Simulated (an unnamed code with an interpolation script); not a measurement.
# What G₀W₀ does to the density of states of Rb₂KInF₆

Rb₂KInF₆, cubic, space group Fm3̄m (No. 225); a = 9.091 Å. LDA levels and G₀W₀ quasiparticle levels, both computed with an electronic-structure code and interpolated to a dense mesh through Wannier functions; each level is drawn as a Gaussian (σ = 0.21 eV), and only the bands next to the gap are shown, the empty ones as far up as the interpolation can be trusted.

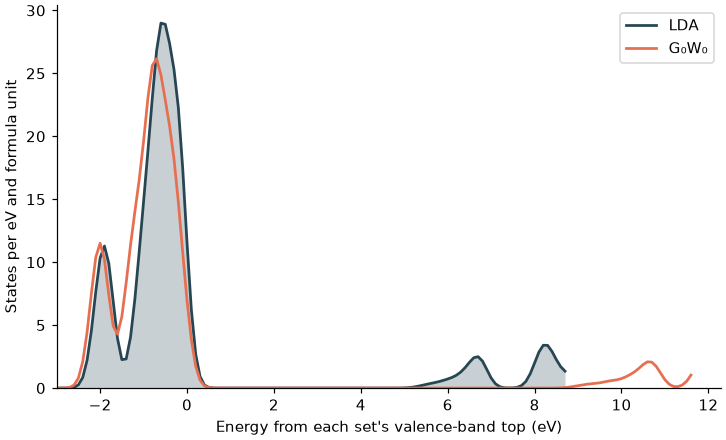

The quasiparticle correction widens the gap from 5.24 to 8.82 eV. The filled bands in the plot are 2.17 eV wide in LDA and 2.27 eV in G₀W₀. With larger bases and denser meshes the G₀W₀ gap would still shift a little. It also depends on the LDA levels that it starts from.

Measured cost of this study's runs, whether or not they are used above (LDA, KRb2InF6, 10 atoms, k-mesh 4×4×4, cutoff 420 eV), all on 1 × NVIDIA H100 80GB HBM3 (shared by up to 6 runs) with 2 threads of AMD EPYC 7R13 (Zen 3), shared host:

| run | empty bands | screening cutoff | frequencies | wall time |
| --- | --- | --- | --- | --- |
| SCF and Wannier overlaps | – | – | – | 63 s |
| G0W0 | 783 | 150 eV | contour deformation | 48 s |
